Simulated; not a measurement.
# Sr$_{4}$SeS$_{3}$: what the fields show

```
Sr Se S
1.0
    14.24338    0.00000    0.00089
     0.00000    4.29411    0.00000
    -1.29679    0.00000    7.32764
Sr Se S
8 2 6
Direct
  0.37450 0.00000 0.11947
  0.87450 0.50000 0.11947
  0.12550 0.50000 0.88053
  0.62550 0.00000 0.88053
  0.37133 0.50000 0.62916
  0.87133 0.00000 0.62916
  0.12867 0.00000 0.37084
  0.62867 0.50000 0.37084
  0.00000 0.50000 0.50000
  0.50000 0.00000 0.50000
  0.25146 0.50000 0.24913
  0.75146 0.00000 0.24913
  0.00000 0.00000 0.00000
  0.50000 0.50000 0.00000
  0.24854 0.00000 0.75087
  0.74854 0.50000 0.75087
```

Space group C2/m; a structure from a database of computed crystals, not necessarily the ambient phase; started from the database structure prototype, which need not be the ambient phase.

Method: DFT, r2SCAN+rVV10, plane waves, PAW.

Core electrons are frozen (PAW), and the valence fields are smoothed inside the atomic spheres.

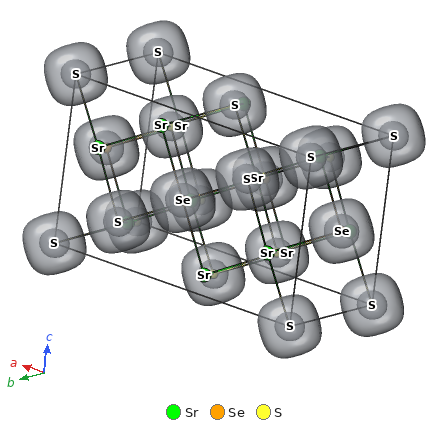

Figure 1. Isosurface of the electron localisation function at 0.75 (grey), seen at an oblique angle. Only the valence region is drawn (cores and ρ < 0.01 e/Å³ removed). Sticks mark near contacts.

### What do the ELF domains correspond to?

The surface consists of six regions wrapped around S (the valence shell of each) and two regions wrapped around Se (the valence shell of each), counted in one cell of 16 atoms. Regions shared between cells count once. Along the contacts the grid gives the following. Sr–S (3.00 Å): the ELF peaks at about 0.85 in the valence shell of S, 0.9 Å from its nucleus, and drops to about 0.10 between the two atoms; a closed-shell, largely ionic contact. Sr–Se (3.07 Å): the ELF is about 0.20 at the midpoint and 0.10 at its lowest between the atoms; a closed-shell, largely ionic contact.

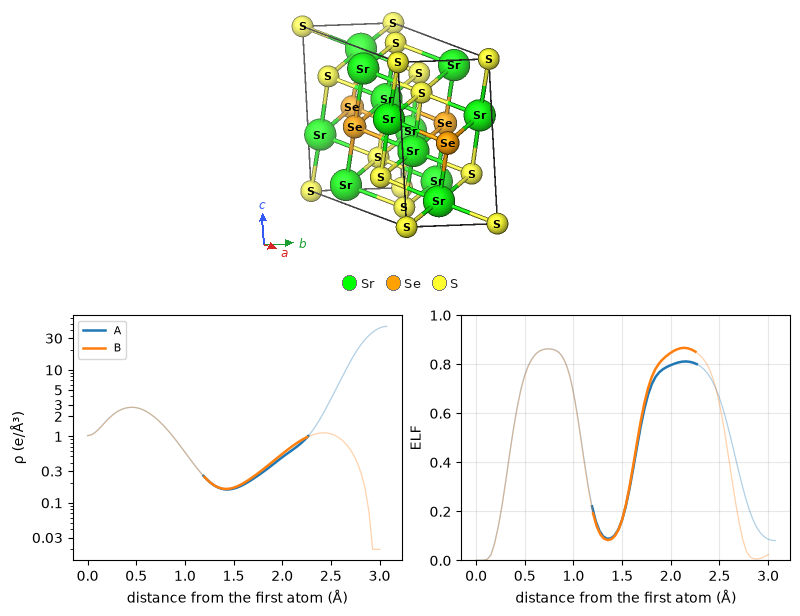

Figure 2. Valence pseudo-density and ELF along straight lines between neighbouring atoms. Thin, pale parts lie inside the atomic spheres. The structure is drawn too.

### Which curve belongs to which contact (Sr–S and Sr–Se)? The first atom named is at distance zero.

Curve A: Sr–Se (3.07 Å): ρ is about 0.17 e/Å³ halfway; the ELF is about 0.20 at the midpoint and 0.10 at its lowest between the atoms: an ionic contact with no shared pair. Curve B: Sr–S (3.00 Å): ρ is about 0.17 e/Å³ halfway; the ELF peaks at about 0.85 in the valence shell of S, 0.9 Å from its nucleus, and drops to about 0.10 between the two atoms: an ionic contact with no shared pair.

### Does the calculation give a band gap?

It is gapped, with a Kohn–Sham gap of 2.7 eV on the k-point mesh, an upper bound to the gap of this method.

Timing: the r2SCAN+rVV10 single point behind this (8 atoms in its input) took 50 s (wall time) on 4 threads of Arm Neoverse V1, with a peak memory of 2.1 GiB. Command: `dft run input.yaml --threads 4 --pin off --max-ram 4608MiB --backend cpu --events-out ev --progress --plain --runs-dir out`. The host was shared with other jobs. The program was a development build.
